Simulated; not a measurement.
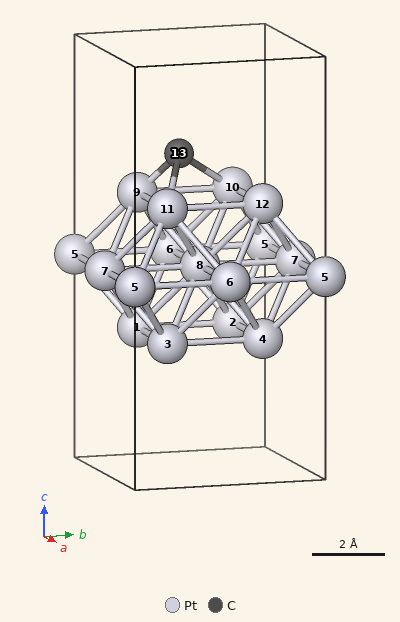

*The input geometry (ball-and-stick view of the cell of the calculation, with the vacuum cut short, seen slightly off an axis; atoms are numbered from 1 in the order of the input). An atom can appear more than once, as a periodic image.*

Run report: Pt12C, geometry relaxation (part 1 of 2)

System: Pt12C (slab, 13 atoms in the cell).
Method: DFT PBE, scalar-relativistic, plane waves, PAW, PAW set soft_1, no spin polarisation.

The structure derives from an entry of the Crystallography Open Database. The input holds or restrains some coordinates. Forces given for the steps count only the free coordinates. Figures and captions count atoms from 1; the log counts them from 0 in places.

**Input file**
```yaml
crystal:
  lattice:
    - [5.6143281343, 0.0, 0.0]
    - [0.0, 5.6143281343, 0.0]
    - [0.0, 0.0, 19.3513792319]
  atoms:
    - { symbol: Pt, position: [0.25, 0.25, 0.2067036128] }
    - { symbol: Pt, position: [0.25, 0.75, 0.2067036128] }
    - { symbol: Pt, position: [0.75, 0.25, 0.2067036128] }
    - { symbol: Pt, position: [0.75, 0.75, 0.2067036128] }
    - { symbol: Pt, position: [0.0, 0.0, 0.3062504947] }
    - { symbol: Pt, position: [0.0, 0.5, 0.3062504947] }
    - { symbol: Pt, position: [0.5, 0.0, 0.3062504947] }
    - { symbol: Pt, position: [0.5, 0.5, 0.3062504947] }
    - { symbol: Pt, position: [0.25, 0.25, 0.4057271132] }
    - { symbol: Pt, position: [0.25, 0.75, 0.4057271132] }
    - { symbol: Pt, position: [0.75, 0.25, 0.4057271132] }
    - { symbol: Pt, position: [0.75, 0.75, 0.4057271132] }
    - { symbol: C, position: [0.4166666667, 0.4166666667, 0.4687104145] }
basis:
  ecutwfc: 420
kpoints:
  mp_grid: { grid: [5, 5, 1] }
hamiltonian:
  xc: pbe
  pseudopotentials: { kind: paw, paw: { folder: soft_1 } }
scf:
  occupations: { method: gaussian, width: 0.1 }
output:
  forces: true
  eigenvalues: true
relax:
  adjacent_minimum: "off"
  f_tol: 0.025
  max_steps: 16
  constraints:
    - { sites: [0, 1, 2, 3, 4, 5, 6, 7, 8, 9, 10, 11] }
    - { sites: [12], fix: xy }
efield:
  axis: 3
  dipole_correction: true
  ramp_width: 0.04
```

Machine: 4 threads of Arm Neoverse N1, 98 GiB of memory available, shared host.

Launched with:
```bash
dft run input.yaml --threads 4 --pin off --max-ram 12288MiB --backend cpu --events-out ev --progress --plain --runs-dir out
```

**What the program printed**
```
Engine: dft, aarch64-unknown-linux-gnu
Pseudopotentials: kind: paw
Pseudopotential: Pt, paw, valence charge 18, recommended cutoff 420 eV (normal), [file]
Pseudopotential: C, paw, valence charge 4, recommended cutoff 420 eV (normal), [file]
Functional definition: PBE
  parameter kappa = 0.804
  parameter beta = 0.06672455060314922
  exchange = pbe_x(kappa = kappa, mu = beta*pi^2/3)
  correlation = pbe_c(beta = beta)
Crystal: 13 atoms, lattice volume = 609.969 Å³
Basis set: ecut = 420 eV, 11901 PW (Γ), exchange–correlation on 80×80×270 points (8 copies of the dense FFT grid, shifted against one another)
Bands: 132, of which v1, the nominal top of the filled ones, is band 110 counted from 1 (109 counted from 0)
Symmetry: 2 space group operations
Space group: Cm (ITA 8), of the structure as read, at distance tolerance 8.5e-5 Å
k-points: 9 of 25 (time reversal used)
Non-local potential: Pt, projectors of the file, l = 0: 3, l = 1: 2, l = 2: 2, l = 3: 1
Non-local potential: C, projectors of the file, l = 0: 2, l = 1: 2, l = 2: 1
PAW form: soft (Blöchl's): semilocal exchange-correlation on the pseudo side does not see the compensation charge
PAW one-centre angular grid: Pt, 590 points (default); XC on 64 Gauss nodes
PAW one-centre angular grid: C, 110 points (default); XC on 64 Gauss nodes
Initial density: superposition of atomic densities (neutral atoms: chi_scale 0, normalization atom)
Initial wavefunctions: pseudopotential atomic-orbital guess
Functional: x = pbe(κ = 0.804, μ = 0.2195149727645171), c = pbe(β = 0.06672455060314922)
SCF iter   1: F=—  HF=-150543.721057 eV  |F-HF|=—  |Δ(HF+E_count)|=         —  Δρ=5.96e-2  dr2=3.18e1  ethr=3.10e-3  p=0.000 e·Å  D=2.98e-6 V/Å  ΔV_dip=-0.00 eV  dr2_dipole=1.93e-1  V_vac-E_F(+/−)=4.73/4.73 eV  ⟨swp⟩=8.8  Hψ=5149  notcnv=0  defer=19
efield: sawtooth ramp at fractional position 0.8177 (placed from the atoms, in the widest stretch of the axis that holds none; the zero of the levels goes with the place), width 0.0400; the density the first Hamiltonian is built on has a dipole p = 0.000 e·Å; the dipole correction subtracts the counter field D = 2.98e-6 V/Å, which shifts the + side's vacuum level by -0.00 eV against the − side's; the planar-averaged density in the ramp window peaks in size at 7.6e-6 e/Å³
preconditioner: auto → LDOS  [metal: Δε(μ)=0.013 eV  Ē_g=6.591 eV  σ=0.100 eV  W_gap=0.08  n_scr=122 (ndim 8)  ℏωp=16.7 eV  f_vac=0.607  D(μ)=26.11/eV (n_scr^D=236)  β→1.0]
SCF iter   2: F=—  HF=-150540.499287 eV  |F-HF|=—  |Δ(HF+E_count)|=    3.22e0  Δρ=3.70e-2  dr2=9.48e0  ethr=3.10e-3  p=-0.049 e·Å  D=-1.45e-2 V/Å  ΔV_dip=0.28 eV  dr2_dipole=4.50e-1  V_vac-E_F(+/−)=6.02/5.74 eV  ⟨swp⟩=3.0  Hψ=3070  notcnv=0  defer=101
SCF iter   3: F=—  HF=-150538.335880 eV  |F-HF|=—  |Δ(HF+E_count)|=    2.16e0  Δρ=1.06e-2  dr2=1.02e0  ethr=3.10e-3  p=-0.013 e·Å  D=-3.90e-3 V/Å  ΔV_dip=0.08 eV  dr2_dipole=5.34e-3  V_vac-E_F(+/−)=5.82/5.74 eV  ⟨swp⟩=2.0  Hψ=2283  notcnv=0  defer=105
SCF iter   4: F=—  HF=-150538.158913 eV  |F-HF|=—  |Δ(HF+E_count)|=   1.77e-1  Δρ=4.33e-3  dr2=4.66e-1  ethr=4.62e-4  p=-0.038 e·Å  D=-1.13e-2 V/Å  ΔV_dip=0.22 eV  dr2_dipole=1.11e-2  V_vac-E_F(+/−)=5.81/5.59 eV  ⟨swp⟩=2.1  Hψ=2005  notcnv=0  defer=107
SCF iter   5: F=—  HF=-150538.132358 eV  |F-HF|=—  |Δ(HF+E_count)|=   2.66e-2  Δρ=2.54e-3  dr2=1.12e-1  ethr=2.12e-4  p=-0.036 e·Å  D=-1.06e-2 V/Å  ΔV_dip=0.20 eV  dr2_dipole=7.62e-3  V_vac-E_F(+/−)=5.88/5.67 eV  ⟨swp⟩=2.2  Hψ=1563  notcnv=0  defer=107
SCF iter   6: F=—  HF=-150538.126499 eV  |F-HF|=—  |Δ(HF+E_count)|=   5.86e-3  Δρ=1.19e-3  dr2=2.29e-2  ethr=5.11e-5  p=-0.034 e·Å  D=-1.02e-2 V/Å  ΔV_dip=0.20 eV  dr2_dipole=6.69e-4  V_vac-E_F(+/−)=5.87/5.67 eV  ⟨swp⟩=1.7  Hψ=1395  notcnv=0  defer=107
SCF iter   7: F=—  HF=-150538.125155 eV  |F-HF|=—  |Δ(HF+E_count)|=   1.34e-3  Δρ=5.50e-4  dr2=4.41e-3  ethr=1.04e-5  p=-0.032 e·Å  D=-9.36e-3 V/Å  ΔV_dip=0.18 eV  dr2_dipole=7.58e-5  V_vac-E_F(+/−)=5.86/5.67 eV  ⟨swp⟩=2.3  Hψ=1467  notcnv=0  defer=107
SCF iter   8: F=—  HF=-150538.125097 eV  |F-HF|=—  |Δ(HF+E_count)|=   5.78e-5  Δρ=3.02e-4  dr2=1.33e-3  ethr=2.00e-6  p=-0.032 e·Å  D=-9.48e-3 V/Å  ΔV_dip=0.18 eV  dr2_dipole=3.19e-5  V_vac-E_F(+/−)=5.86/5.68 eV  ⟨swp⟩=1.7  Hψ=1261  notcnv=0  defer=107
SCF iter   9: F=—  HF=-150538.125096 eV  |F-HF|=—  |Δ(HF+E_count)|=   1.50e-6  Δρ=1.20e-4  dr2=2.13e-4  ethr=6.03e-7  p=-0.032 e·Å  D=-9.50e-3 V/Å  ΔV_dip=0.18 eV  dr2_dipole=1.16e-5  V_vac-E_F(+/−)=5.86/5.68 eV  ⟨swp⟩=2.3  Hψ=1550  notcnv=0  defer=107
SCF iter  10: F=—  HF=-150538.125104 eV  |F-HF|=—  |Δ(HF+E_count)|=   8.43e-6  Δρ=4.79e-5  dr2=3.01e-5  ethr=9.67e-8  p=-0.032 e·Å  D=-9.54e-3 V/Å  ΔV_dip=0.18 eV  dr2_dipole=3.79e-7  V_vac-E_F(+/−)=5.86/5.68 eV  ⟨swp⟩=2.0  Hψ=1500  notcnv=0  defer=107
SCF iter  11: F=-150538.125110 eV  HF=-150538.125111 eV  |F-HF|=1.16e-6  |Δ(HF+E_count)|=   6.75e-6  Δρ=1.64e-5  dr2=3.08e-6  ethr=7.10e-9  p=-0.032 e·Å  D=-9.56e-3 V/Å  ΔV_dip=0.18 eV  dr2_dipole=1.98e-7  V_vac-E_F(+/−)=5.86/5.68 eV  ⟨swp⟩=18.8  Hψ=6046  notcnv=0
SCF 1 converged in 11 iterations: F = -150538.125110 eV  dr2 = 3.08e-6
  greatest PAW one-centre occupation: 1.000 electrons in one spin orbital (limit 2), on the Pt atom at site 8 (counted from 0), in its partial waves of l = 0
relax step   1: F+E_penalty+E_count = -150538.12510964 eV  Δ(F+E_penalty+E_count) = +0.000e0 eV  max|allowed force component| = 6.958e-1 eV/Å  Δτ_max = 0.0000 Å  (11 SCF iters, dr2 threshold 1.56e-5 eV, accepted)
Initial density: handed on by an earlier stage of this run
Initial wavefunctions: those handed on with the density
iter 1 solved again at ethr=2.31e-6 eV; its pass at ethr=3.10e-3 eV (dr2=5.08e-3 eV) is discarded
SCF iter   1: F=—  HF=-150538.141016 eV  |F-HF|=—  |Δ(HF+E_count)|=         —  Δρ=1.01e-3  dr2=5.35e-3  ethr=2.31e-6  p=-0.032 e·Å  D=-9.56e-3 V/Å  ΔV_dip=0.18 eV  dr2_dipole=3.93e-5  V_vac-E_F(+/−)=5.86/5.68 eV  ⟨swp⟩=2.4  Hψ=3409  notcnv=0  defer=103
efield: sawtooth ramp at fractional position 0.8177 (handed on by an earlier solve), width 0.0400; the density the first Hamiltonian is built on has a dipole p = -0.032 e·Å; the dipole correction subtracts the counter field D = -9.56e-3 V/Å, which shifts the + side's vacuum level by +0.18 eV against the − side's; the planar-averaged density in the ramp window peaks in size at 8.1e-6 e/Å³
preconditioner: auto → LDOS  [metal: Δε(μ)=0.007 eV  Ē_g=6.834 eV  σ=0.100 eV  W_gap=0.04  n_scr=122 (ndim 8)  ℏωp=16.7 eV  f_vac=0.607  D(μ)=27.32/eV (n_scr^D=260)  β→1.0]
SCF iter   2: F=—  HF=-150538.141104 eV  |F-HF|=—  |Δ(HF+E_count)|=   8.74e-5  Δρ=7.41e-4  dr2=6.43e-3  ethr=2.31e-6  p=-0.027 e·Å  D=-8.15e-3 V/Å  ΔV_dip=0.16 eV  dr2_dipole=2.47e-4  V_vac-E_F(+/−)=5.84/5.68 eV  ⟨swp⟩=3.0  Hψ=2114  notcnv=0  defer=103
SCF iter   3: F=—  HF=-150538.140049 eV  |F-HF|=—  |Δ(HF+E_count)|=   1.06e-3  Δρ=1.47e-4  dr2=2.99e-4  ethr=2.31e-6  p=-0.028 e·Å  D=-8.22e-3 V/Å  ΔV_dip=0.16 eV  dr2_dipole=1.03e-6  V_vac-E_F(+/−)=5.84/5.68 eV  ⟨swp⟩=2.4  Hψ=1967  notcnv=0  defer=103
SCF iter   4: F=—  HF=-150538.140011 eV  |F-HF|=—  |Δ(HF+E_count)|=   3.73e-5  Δρ=7.75e-5  dr2=7.71e-5  ethr=1.36e-7  p=-0.028 e·Å  D=-8.26e-3 V/Å  ΔV_dip=0.16 eV  dr2_dipole=5.44e-7  V_vac-E_F(+/−)=5.84/5.68 eV  ⟨swp⟩=3.0  Hψ=2479  notcnv=0  defer=103
SCF iter   5: F=-150538.139988 eV  HF=-150538.140003 eV  |F-HF|=1.46e-5  |Δ(HF+E_count)|=   8.53e-6  Δρ=3.82e-5  dr2=2.04e-5  ethr=1.38e-8  p=-0.028 e·Å  D=-8.23e-3 V/Å  ΔV_dip=0.16 eV  dr2_dipole=2.36e-7  V_vac-E_F(+/−)=5.84/5.68 eV  ⟨swp⟩=14.0  Hψ=5265  notcnv=0
SCF 2 converged in 5 iterations: F = -150538.139988 eV  dr2 = 2.04e-5
relax step   2: F+E_penalty+E_count = -150538.13998816 eV  Δ(F+E_penalty+E_count) = -1.488e-2 eV  max|allowed force component| = 2.614e-1 eV/Å  Δτ_max = 0.0310 Å  (5 SCF iters, dr2 threshold 3.03e-5 eV, accepted)
SCF iter   1: F=—  HF=-150538.142966 eV  |F-HF|=—  |Δ(HF+E_count)|=         —  Δρ=6.06e-4  dr2=1.98e-3  ethr=8.38e-6  p=-0.028 e·Å  D=-8.23e-3 V/Å  ΔV_dip=0.16 eV  dr2_dipole=2.76e-5  V_vac-E_F(+/−)=5.84/5.68 eV  ⟨swp⟩=2.4  Hψ=2454  notcnv=0  defer=93
efield: sawtooth ramp at fractional position 0.8177 (handed on by an earlier solve), width 0.0400; the density the first Hamiltonian is built on has a dipole p = -0.028 e·Å; the dipole correction subtracts the counter field D = -8.23e-3 V/Å, which shifts the + side's vacuum level by +0.16 eV against the − side's; the planar-averaged density in the ramp window peaks in size at 8.0e-6 e/Å³
preconditioner: auto → LDOS  [metal: Δε(μ)=0.007 eV  Ē_g=6.842 eV  σ=0.100 eV  W_gap=0.04  n_scr=122 (ndim 8)  ℏωp=16.7 eV  f_vac=0.607  D(μ)=27.23/eV (n_scr^D=260)  β→1.0]
SCF iter   2: F=—  HF=-150538.142705 eV  |F-HF|=—  |Δ(HF+E_count)|=   2.62e-4  Δρ=4.50e-4  dr2=2.33e-3  ethr=9.00e-7  p=-0.025 e·Å  D=-7.33e-3 V/Å  ΔV_dip=0.14 eV  dr2_dipole=7.37e-5  V_vac-E_F(+/−)=5.82/5.68 eV  ⟨swp⟩=3.0  Hψ=2434  notcnv=0  defer=92
SCF iter   3: F=—  HF=-150538.142327 eV  |F-HF|=—  |Δ(HF+E_count)|=   3.78e-4  Δρ=9.80e-5  dr2=1.34e-4  ethr=9.00e-7  p=-0.025 e·Å  D=-7.41e-3 V/Å  ΔV_dip=0.14 eV  dr2_dipole=8.01e-7  V_vac-E_F(+/−)=5.83/5.68 eV  ⟨swp⟩=2.1  Hψ=1963  notcnv=0  defer=92
SCF iter   4: F=—  HF=-150538.142314 eV  |F-HF|=—  |Δ(HF+E_count)|=   1.27e-5  Δρ=5.51e-5  dr2=3.84e-5  ethr=6.11e-8  p=-0.025 e·Å  D=-7.46e-3 V/Å  ΔV_dip=0.14 eV  dr2_dipole=1.45e-7  V_vac-E_F(+/−)=5.83/5.68 eV  ⟨swp⟩=3.0  Hψ=2487  notcnv=0  defer=92
SCF iter   5: F=—  HF=-150538.142311 eV  |F-HF|=—  |Δ(HF+E_count)|=   2.76e-6  Δρ=2.89e-5  dr2=1.15e-5  ethr=1.75e-8  p=-0.025 e·Å  D=-7.44e-3 V/Å  ΔV_dip=0.14 eV  dr2_dipole=4.60e-8  V_vac-E_F(+/−)=5.83/5.68 eV  ⟨swp⟩=2.2  Hψ=1635  notcnv=0  defer=92
SCF iter   6: F=-150538.142310 eV  HF=-150538.142312 eV  |F-HF|=2.07e-6  |Δ(HF+E_count)|=   1.30e-6  Δρ=1.58e-5  dr2=3.39e-6  ethr=1.94e-9  p=-0.025 e·Å  D=-7.41e-3 V/Å  ΔV_dip=0.14 eV  dr2_dipole=7.89e-8  V_vac-E_F(+/−)=5.83/5.68 eV  ⟨swp⟩=13.0  Hψ=5534  notcnv=0
SCF 3 converged in 6 iterations: F = -150538.142310 eV  dr2 = 3.39e-6
relax step   3: F+E_penalty+E_count = -150538.14231030 eV  Δ(F+E_penalty+E_count) = -2.322e-3 eV  max|allowed force component| = 8.599e-3 eV/Å  Δτ_max = 0.0182 Å  (6 SCF iters, dr2 threshold 4.27e-6 eV, accepted)
iter 1 solved again at ethr=1.54e-9 eV; its pass at ethr=3.10e-3 eV (dr2=3.38e-6 eV) is discarded
SCF iter   1: F=—  HF=-150538.142267 eV  |F-HF|=—  |Δ(HF+E_count)|=         —  Δρ=1.58e-5  dr2=3.39e-6  ethr=1.54e-9  p=-0.025 e·Å  D=-7.41e-3 V/Å  ΔV_dip=0.14 eV  dr2_dipole=7.72e-8  V_vac-E_F(+/−)=5.83/5.68 eV  ⟨swp⟩=1.0  Hψ=2808  notcnv=0
efield: sawtooth ramp at fractional position 0.8177 (handed on by an earlier solve), width 0.0400; the density the first Hamiltonian is built on has a dipole p = -0.025 e·Å; the dipole correction subtracts the counter field D = -7.41e-3 V/Å, which shifts the + side's vacuum level by +0.14 eV against the − side's; the planar-averaged density in the ramp window peaks in size at 8.0e-6 e/Å³
preconditioner: auto → LDOS  [metal: Δε(μ)=0.007 eV  Ē_g=6.841 eV  σ=0.100 eV  W_gap=0.04  n_scr=122 (ndim 8)  ℏωp=16.7 eV  f_vac=0.607  D(μ)=27.21/eV (n_scr^D=260)  β→1.0]
SCF iter   2: F=—  HF=-150538.142313 eV  |F-HF|=—  |Δ(HF+E_count)|=   4.61e-5  Δρ=1.34e-5  dr2=2.94e-6  ethr=1.54e-9  p=-0.025 e·Å  D=-7.42e-3 V/Å  ΔV_dip=0.14 eV  dr2_dipole=1.16e-8  V_vac-E_F(+/−)=5.83/5.68 eV  ⟨swp⟩=2.0  Hψ=1644  notcnv=0
SCF iter   3: F=—  HF=-150538.142313 eV  |F-HF|=—  |Δ(HF+E_count)|=   3.53e-7  Δρ=8.30e-6  dr2=9.10e-7  ethr=1.34e-9  p=-0.025 e·Å  D=-7.42e-3 V/Å  ΔV_dip=0.14 eV  dr2_dipole=5.31e-9  V_vac-E_F(+/−)=5.83/5.68 eV  ⟨swp⟩=2.0  Hψ=1642  notcnv=0
SCF iter   4: F=—  HF=-150538.142313 eV  |F-HF|=—  |Δ(HF+E_count)|=   3.26e-7  Δρ=3.46e-6  dr2=1.67e-7  ethr=4.14e-10  p=-0.025 e·Å  D=-7.42e-3 V/Å  ΔV_dip=0.14 eV  dr2_dipole=5.53e-9  V_vac-E_F(+/−)=5.83/5.68 eV  ⟨swp⟩=2.1  Hψ=1661  notcnv=0
SCF iter   5: F=-150538.142313 eV  HF=-150538.142313 eV  |F-HF|=9.92e-9  |Δ(HF+E_count)|=   7.20e-8  Δρ=7.36e-7  dr2=5.58e-9  ethr=4.55e-11  p=-0.025 e·Å  D=-7.42e-3 V/Å  ΔV_dip=0.14 eV  dr2_dipole=3.63e-11  V_vac-E_F(+/−)=5.83/5.68 eV  ⟨swp⟩=10.7  Hψ=4831  notcnv=0
SCF 4 converged in 5 iterations: F = -150538.142313 eV  dr2 = 5.58e-9
relax step   4: F+E_penalty+E_count = -150538.14231307 eV  Δ(F+E_penalty+E_count) = -2.773e-6 eV  max|allowed force component| = 8.961e-3 eV/Å  Δτ_max = 0.0000 Å  (5 SCF iters, accepted)
```

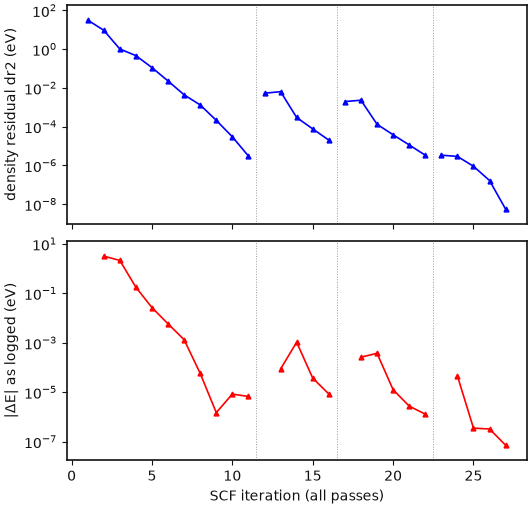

*Convergence of the self-consistent field: density residual dr2 and size of the energy change against the SCF iteration. The dotted lines part the SCF passes of the relaxation: geometry steps, rejected trials and re-solves on a re-selected basis.*

The passes take 11, 5, 6 and 5 iterations.

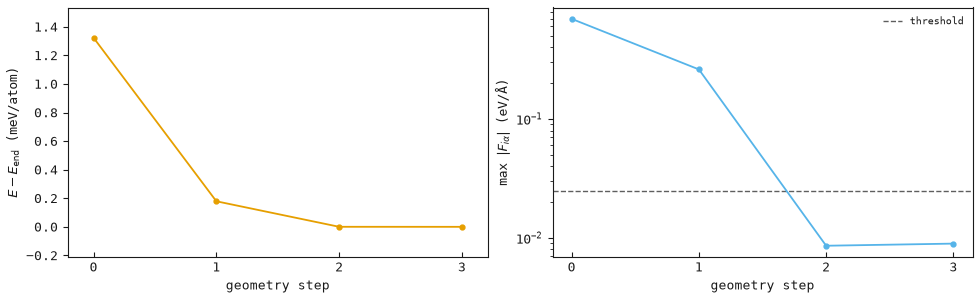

*Progress of the restrained relaxation, step by step (the first geometry is step 0 here and step 1 in the log).*

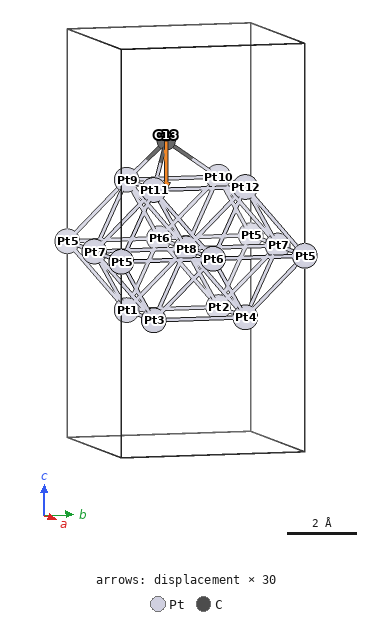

*The starting structure with the displacements as orange arrows, magnified 30 times (ball-and-stick view of the cell of the calculation, with the vacuum cut short, seen slightly off an axis).*

The energy falls by 1.3 meV per atom in 3 geometry steps. Largest force component: 0.7 eV/Å at the start, 0.009 eV/Å at the end. The largest move is that of C13, 0.049 Å. Pt stays in place. The cell doesn't change. Among the contacts that change: Pt9–C13 1.799 → 1.766 Å, Pt10–C13 2.421 → 2.397 Å. (Atoms are counted from 1 in the order of the input.)

```
SCF converged after 5 iterations
Free energy (F): -150538.142313 eV
Harris-Foulkes:  -150538.142313 eV  (|F-HF|=9.92e-9)
Internal energy: -150538.006254 eV  (E = F + TS)
E sigma→0 (E₀):  -150538.074284 eV
Entropy (-TS):   -0.136059 eV (-10.466 meV/atom)
Fermi energy:    3.055947 eV
Dipole field:    D = -0.007414 V/Å  (p = -0.024990 e·Å, saw-weighted, corrected)
Work function:   Φ+ = 5.8255 eV   Φ− = 5.6820 eV
Levels:          The Fermi level and band energies are counted from a zero that moves with the ramp; work functions are not
--- Per-component energies (eV) ---
  E_band       = -5860.288575
  E_kinetic    = 7227.535528
  E_local      = -240077.391194  (includes V_loc(G=0)·N_el)
  E_nonlocal   = 2473.524700
  E_hartree    = 115814.224056
  E_xc         = -2820.087863
  E_vxc        = -3293.658684  (∫ρ·V_xc dr)
  E_paw        = -113905.700045  (= ΣΔE_a)
  E_vpaw       = -3817.849292  (= ΣTr[D̂ρ^β])
  E_aug_tail   = 0.014015  (compensation charges beyond the density's cutoff)
  E_efield     = 0.000093  (sawtooth field / dipole correction)
  E_vefield    = -0.901589  (∫n·V_field dr)
  E_ewald      = 80749.874455
  E_smearing   = -0.136059  (= −TS)
  E_closure    = 0.000000  (closes the sum)
  Σ components = -150538.142313   (vs F -150538.142313, Δ=0.00e0)
```

Run time: the PBE relaxation behind this (13 atoms in its input) took 2.5 min (wall time) on 4 threads of Arm Neoverse N1. The machine was shared, and the program was a development build.
